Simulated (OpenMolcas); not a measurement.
Multiconfigurational calculation, with input and output: Cu²⁺

System: Cu²⁺, among 4 point charges of −1 e at 2.05 Å, tetrahedron (Td), whose field is part of the energies.
Method: state-averaged SS-CASPT2, IPEA shift 0.25, imaginary shift 0.1 hartree, closed shells 3s 3p correlated, active space 9 electrons in the shell 3d, basis ANO-RCC-VDZP, DKH2 scalar Hamiltonian, spin-orbit coupling by RASSI with atomic mean-field integrals (OpenMolcas).

### Input
```
&GATEWAY
Coord
1

Cu 0.0 0.0 0.0
Basis=ANO-RCC-VDZP
Group=NoSym
NoMove
AngMom=0.0 0.0 0.0
AMFI
XField
4 Angstrom 0
1.183568 1.183568 1.183568 -1.000000
1.183568 -1.183568 -1.183568 -1.000000
-1.183568 1.183568 -1.183568 -1.000000
-1.183568 -1.183568 1.183568 -1.000000
&SEWARD
&RASSCF
FileOrb=start.orb
Symmetry=1
Spin=2
nActEl=9 0 0
Inactive=9
Ras2=5
CIRoot=5 5 1
SDav=5
CIMx=300
Iter=120 100
PrWF=0.3
OrbListing=Nothing
MaxOrb=0
>>> COPY $Project.JobIph JOB001
&RASSI
NrOfJobIphs=1 5
1 2 3 4 5
IphNames
JOB001
EJob
SpinOrbit
DIPRint=1.0
SOCoupling=1000.0
Subsets=2
Property=9
'ANGMOM' 1 'ANGMOM' 2 'ANGMOM' 3 'MLTPL  1' 1 'MLTPL  1' 2 'MLTPL  1' 3
'AMFI' 1 'AMFI' 2 'AMFI' 3
SOProperty=3
'ANGMOM' 1 'ANGMOM' 2 'ANGMOM' 3
>>> COPY JOB001 $Project.JobIph
&CASPT2
Multistate=5 1 2 3 4 5
NoMult
Frozen=5
IPEA=0.25
Imaginary=0.1
MaxIter=60
WThr=0.0 0.3 0.05
PrWF=0.5
NoMix
```

The file start.orb holds starting orbitals from an earlier step. A driver script formed the levels outside the program, from RASSI's spin-orbit matrix and the CASPT2 energies (for multi-state variants, the effective Hamiltonian), averaged over the components of each term or state. The log and the time are those of the CASPT2 step.

Command:
```bash
OMP_NUM_THREADS=1 MOLCAS_MEM=1689 MOLCAS_PROJECT=a pymolcas a.inp > a.log  # once for each step of the input, in one work folder
```

### Output (extracts)
```
--- CASPT2 ---
Orbital specifications:
      -----------------------

      Symmetry species                           1
                                                 a
      Frozen orbitals                            5
      Inactive orbitals                          4
      Active orbitals                            5
      Secondary orbitals                        20
      Deleted orbitals                           0
      Number of basis functions                 34
Type of calculation                        SS-CASPT2
      Fock operator                              state-specific
      IPEA shift                                 0.25
      Real shift                                 0.00
      Imaginary shift                            0.10
      The input orbitals will be transformed to quasi-canonical
Reference energy:       -1654.2738425242
      E2 (Non-variational):      -0.5251259400
      Shift correction:          -0.0001207395
      E2 (Variational):          -0.5252466795
      Total energy:           -1654.7990892037
      Residual norm:              0.0000006405
      Reference weight:           0.93215
      Contributions to the CASPT2 correlation energy
      Active & Virtual Only:         -0.3010253462
      One Inactive Excited:          -0.1746760088
      Two Inactive Excited:          -0.0494245850
Reference energy:       -1654.2738425242
      E2 (Non-variational):      -0.5250883215
      Shift correction:          -0.0001207500
      E2 (Variational):          -0.5252090716
      Total energy:           -1654.7990515958
      Residual norm:              0.0000006521
      Reference weight:           0.93215
      Contributions to the CASPT2 correlation energy
      Active & Virtual Only:         -0.3010241073
      One Inactive Excited:          -0.1746250056
      Two Inactive Excited:          -0.0494392086
::    CASPT2 Root  1     Total energy:  -1654.79908920
::    CASPT2 Root  2     Total energy:  -1654.79905160
::    CASPT2 Root  3     Total energy:  -1654.79904820
::    CASPT2 Root  4     Total energy:  -1654.79531344
::    CASPT2 Root  5     Total energy:  -1654.79531090
```

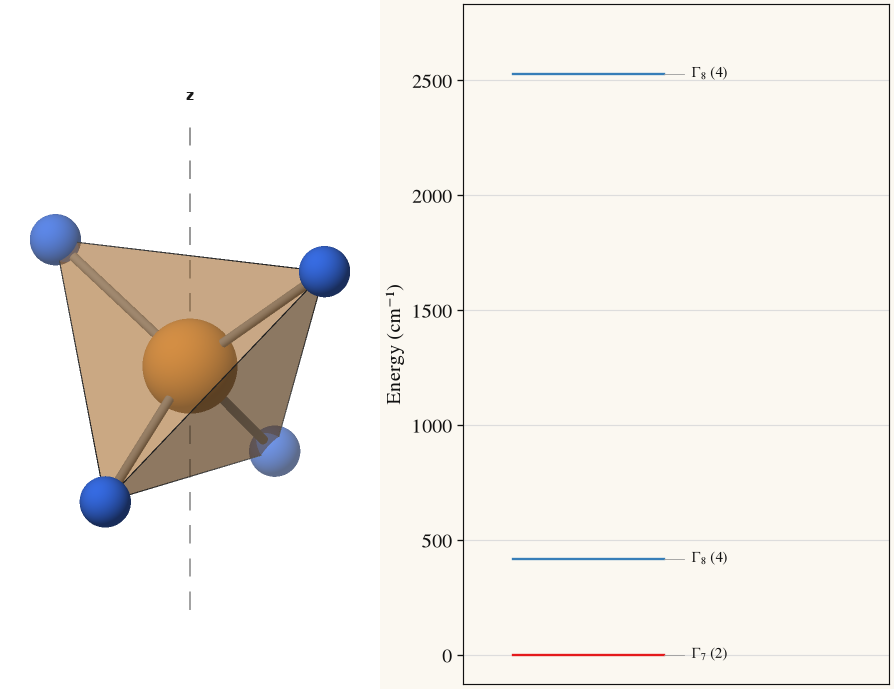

Fig. 1: Cu²⁺ (3d⁹) among 4 point charges of −1 e at 2.05 Å, arranged as: tetrahedron (Td), with its levels. Labels give the representation in O, Td, D4 or D3 as the site allows (double group for half-integer spin) where it could be assigned and, in brackets, the degeneracy; spin-free states, where drawn, share the zero of the spin-orbit levels. The ground level is Γ₇, a Kramers doublet, 100 % from states of spin multiplicity 2. Its principal g values are 2.00, 2.00 and 2.00, isotropic. The next level lies at 417 cm⁻¹ (Γ₈).

### Key numbers

| quantity | value |
| --- | --- |
| outcome | converged |
| energy of the lowest spin-free term | −1654.79906 hartree |
| energy of the lowest spin-orbit level | −1654.80293 hartree |
| CASPT2 correlation energy | −0.5252 hartree |
| largest spread among components of a term | 9.0 cm⁻¹ |
| lowest reference weight | 0.932 |
| hardware | 1 thread of Arm Neoverse V2, 24 GiB of memory available, shared host |

### Notes

Caveats: point charges lack covalency, field too small at true ligand charges.

Time and hardware: the OpenMolcas run behind this took 0.47 s (wall time) on one thread of Arm Neoverse V2. The machine was shared with other jobs.
